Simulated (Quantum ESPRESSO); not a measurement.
# Collinear magnetic orders of FeAs (Westerveldite) with Quantum ESPRESSO

Wanted: the moments of FeAs (Westerveldite) and the energy of each order that was tried.

Main program and level: Quantum ESPRESSO 7.5; PBEsol; plane waves with GBRV 1.5 PBEsol potentials, no spin-orbit coupling.

**What experiment says.**

For FeAs, MnP-type (B31) orthorhombic (powder, 4 K), “Non-collinear spin-density wave antiferromagnetism in FeAs” (2010, arxiv:1012.5311) gives, by neutron powder diffraction: moment (Fe moment, simple spiral model) 0.5 ± 0.05 μB [model-dependent: simple spiral fit, indistinguishable from collinear SDW in powder data …].

Most raw output is cut from this account.

The database entry behind the starting cell differs from later determinations by our own check (old inner coordinates), so it need not match the best structure at ambient conditions.

## 1. Starting point

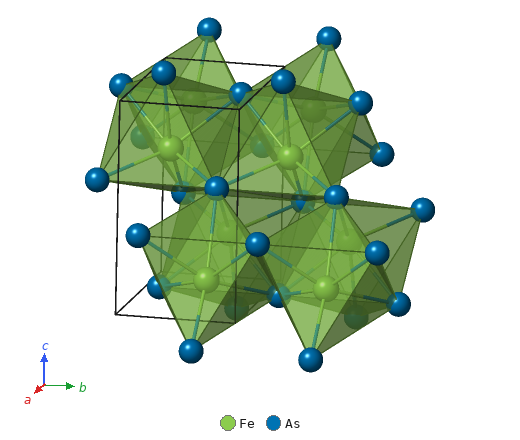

The starting structure, seen slightly off an axis (iron green, arsenic blue). 1×2×1 cells are drawn. Some periodic images of atoms are drawn too.

The cell comes from the Crystallography Open Database.

## 2. Run 1, typed as ferro ++++

The signs are those of the starting moments on the seeded atoms, the atoms that are given a moment.

The input, pw.in:

```
&CONTROL
  calculation = 'scf'
  prefix = 'pwscf'
  outdir = './tmp'
  pseudo_dir = './pseudo'
  disk_io = 'nowf'
/
&SYSTEM
  ibrav = 0
  nat = 8
  ntyp = 2
  ecutwfc = 40
  ecutrho = 280
  nbnd = 60
  occupations = 'smearing'
  smearing = 'fd'
  degauss = 0.00734986
  nspin = 2
  starting_magnetization(1) = 0.175
  starting_magnetization(2) = 0
/
&ELECTRONS
  conv_thr = 1.6d-08
  electron_maxstep = 150
  mixing_beta = 0.3
/
ATOMIC_SPECIES
Fe     55.8450 fe_pbesol_v1.5.uspp.F.UPF
As     74.9216 as_pbesol_v1.uspp.F.UPF
CELL_PARAMETERS angstrom
   5.4390000000    0.0000000000    0.0000000000
   0.0000000000    3.3730000000    0.0000000000
   0.0000000000    0.0000000000    6.0280000000
ATOMIC_POSITIONS crystal
Fe      0.9900000000    0.7500000000    0.1900000000
Fe      0.0100000000    0.2500000000    0.8100000000
Fe      0.5100000000    0.2500000000    0.6900000000
Fe      0.4900000000    0.7500000000    0.3100000000
As      0.8000000000    0.7500000000    0.5800000000
As      0.2000000000    0.2500000000    0.4200000000
As      0.7000000000    0.2500000000    0.0800000000
As      0.3000000000    0.7500000000    0.9200000000
K_POINTS automatic
6 8 4 0 0 0
```

Command:

```
$ OMP_NUM_THREADS=1 mpirun -n 4 pw.x -nk 4 -in pw.in > pw.out
```

It took 3.3 min on 4 MPI ranks of Arm Neoverse V2, shared host; peak memory 0.77 GiB; 13 min of CPU time.

Spin moment in the atom's sphere by atom:

```tsv
atom	spin moment in the atom's sphere (μB)
Fe1	0.803
Fe2	0.803
Fe3	0.803
Fe4	0.803
As5	-0.041
As6	-0.041
As7	-0.041
As8	-0.041
```

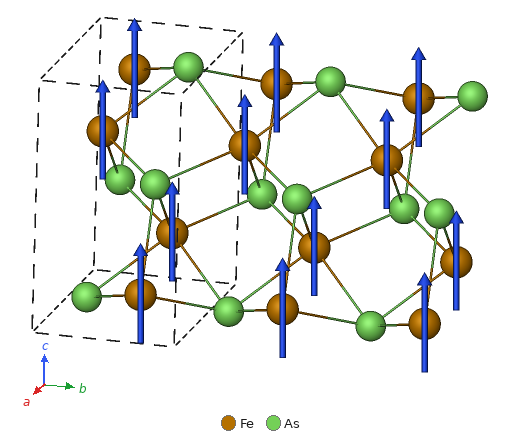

Spin moment in the atom's sphere as arrows, the longest 0.803 μB. Up and down stand for the sign. Arrows give size and sign along the axis of quantisation, drawn up and down the page. 1×3×1 cells are drawn.

Read from the output:

```yaml
smearing_term_ts: 0.2821 eV
magnetization: 2.957 μB
absolute_magnetization: 3.678 μB
final_state: ferromagnetic
```

## 3. Start 2: antiferro ++−−

The input, pw.in:

```
&CONTROL
  calculation = 'scf'
  prefix = 'pwscf'
  outdir = './tmp'
  pseudo_dir = './pseudo'
  disk_io = 'nowf'
/
&SYSTEM
  ibrav = 0
  nat = 8
  ntyp = 3
  ecutwfc = 40
  ecutrho = 280
  nbnd = 55
  occupations = 'smearing'
  smearing = 'fd'
  degauss = 0.00734986
  nspin = 2
  starting_magnetization(1) = 0.175
  starting_magnetization(2) = -0.175
  starting_magnetization(3) = 0
/
&ELECTRONS
  conv_thr = 1.6d-08
  electron_maxstep = 150
  mixing_beta = 0.3
/
ATOMIC_SPECIES
Fe1    55.8450 fe_pbesol_v1.5.uspp.F.UPF
Fe2    55.8450 fe_pbesol_v1.5.uspp.F.UPF
As     74.9216 as_pbesol_v1.uspp.F.UPF
CELL_PARAMETERS angstrom
   5.4390000000    0.0000000000    0.0000000000
   0.0000000000    3.3730000000    0.0000000000
   0.0000000000    0.0000000000    6.0280000000
ATOMIC_POSITIONS crystal
Fe1     0.9900000000    0.7500000000    0.1900000000
Fe1     0.0100000000    0.2500000000    0.8100000000
Fe2     0.5100000000    0.2500000000    0.6900000000
Fe2     0.4900000000    0.7500000000    0.3100000000
As      0.8000000000    0.7500000000    0.5800000000
As      0.2000000000    0.2500000000    0.4200000000
As      0.7000000000    0.2500000000    0.0800000000
As      0.3000000000    0.7500000000    0.9200000000
K_POINTS automatic
6 8 4 0 0 0
```

It took 3.2 min on 4 MPI ranks; peak memory 0.92 GiB; 13 min of CPU time.

Spin moment in the atom's sphere by atom:

```tsv
atom	spin moment in the atom's sphere (μB)
Fe1	1.06
Fe2	1.06
Fe3	-1.06
Fe4	-1.06
As5	0.00
As6	0.00
As7	0.00
As8	0.00
```

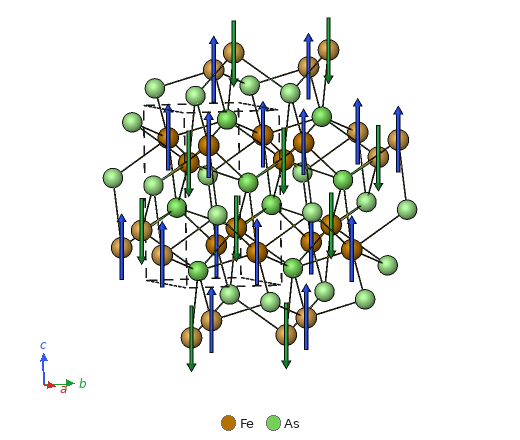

Spin moment in the atom's sphere as arrows, the longest 1.06 μB. Up and down stand for the sign. Arrows give size and sign along the axis of quantisation, drawn up and down the page. The two directions have two colours. 1×2×1 cells are drawn. Some periodic images of atoms are drawn too.

This step gave:

```yaml
smearing_term_ts: 0.2166 eV
magnetization: 0 μB
absolute_magnetization: 4.695 μB
final_state: antiferromagnetic
```

## 4. Run 3 (antiferro +−+−)

pw.in: that of step 3 with these lines changed.

```diff
@@ -37,4 +37,4 @@
 Fe1     0.9900000000    0.7500000000    0.1900000000
-Fe1     0.0100000000    0.2500000000    0.8100000000
-Fe2     0.5100000000    0.2500000000    0.6900000000
+Fe2     0.0100000000    0.2500000000    0.8100000000
+Fe1     0.5100000000    0.2500000000    0.6900000000
 Fe2     0.4900000000    0.7500000000    0.3100000000
```

Elapsed: 2.8 min, on 4 MPI ranks; peak memory 0.86 GiB; 11 min of CPU time.

Spin moment in the atom's sphere by atom:

```tsv
atom	spin moment in the atom's sphere (μB)
Fe1	1.27
Fe2	-1.27
Fe3	1.27
Fe4	-1.27
As5	0.00
As6	0.00
As7	0.00
As8	0.00
```

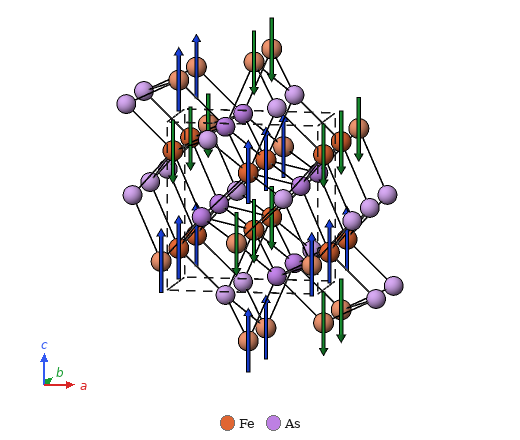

Spin moment in the atom's sphere as arrows, the longest 1.27 μB. Up and down stand for the sign. Arrows give size and sign along the axis of quantisation, drawn up and down the page. The two directions have two colours. 1×2×1 cells are drawn. Some periodic images of atoms are drawn too.

Numbers from this step:

| Quantity | Value |
| --- | --- |
| smearing term TS | 0.1754 eV |
| magnetization | 0 μB |
| absolute magnetization | 5.617 μB |
| final state | antiferromagnetic |

## 5. Energies of the orders

An order is kept where moments of 0.15 μB or more survive with the typed signs; meshes match where a doubled cell samples the same k points as the first cell.

Orders:

```tsv
start	final state	typed order kept	energy over the lowest (meV a seeded atom)	largest site moment (μB)	net moment (μB a cell of the first run)	mesh matched	CPU time (s)
ferro ++++	ferromagnetic	yes	21.8	0.8026	2.957	yes	798.5
antiferro ++--	antiferromagnetic	yes	8.65	1.059	0	yes	777.8
antiferro +-+-	antiferromagnetic	yes	0	1.268	0	yes	675.4
```

## 6. Outcome

- lowest state found: antiferromagnetic (from antiferro +-+-)
- largest site moment: 1.27 μB
- next state with moments: antiferromagnetic, 8.65 meV a seeded atom higher

**Reading.** The smearing terms TS of the orders run from 44 to 71 meV a seeded atom, so the differences would change at a smaller width: an order with a larger TS is lowered more by the smearing. This is the lowest of 3 collinear or spinless starts, no proof of the ground state. A computed site moment is spin alone and hangs on the region that is counted: the program's spheres do not touch and miss the tail of the moment. Measured moments hold any orbital part as well, and belong to the order of the sample, which need not be the order of this run. Energies are free energies at an electronic temperature of 1160 K, which lowers moments and differences where the moments are itinerant.

Computed beside measured:

| quantity | measured | in the sphere |
| --- | --- | --- |
| moment (Fe) (μB) | 0.5 | 1.27 (+153.5 %) |

Measured values from arxiv:1012.5311 (2010).

Verdict: The moment is off by +153.5 %. No cell relaxation is part of this session.

[Logs and program files are shortened in this print: banners, set-up blocks, solver, clock and traceback lines can be left out without a mark of their own.]

[Logs are printed without paths, hosts, clocks, repeated set-up lines and the standing remarks that a program may print on its own settings, such as how far it seeks lower states.]

[Hosts, paths, dates, database ids (printed as entryN), source tags and the programs' standing remarks are cut or masked in the printed files.]

[Where a cell is said to come from a database of computed structures, the database is the Materials Project.]
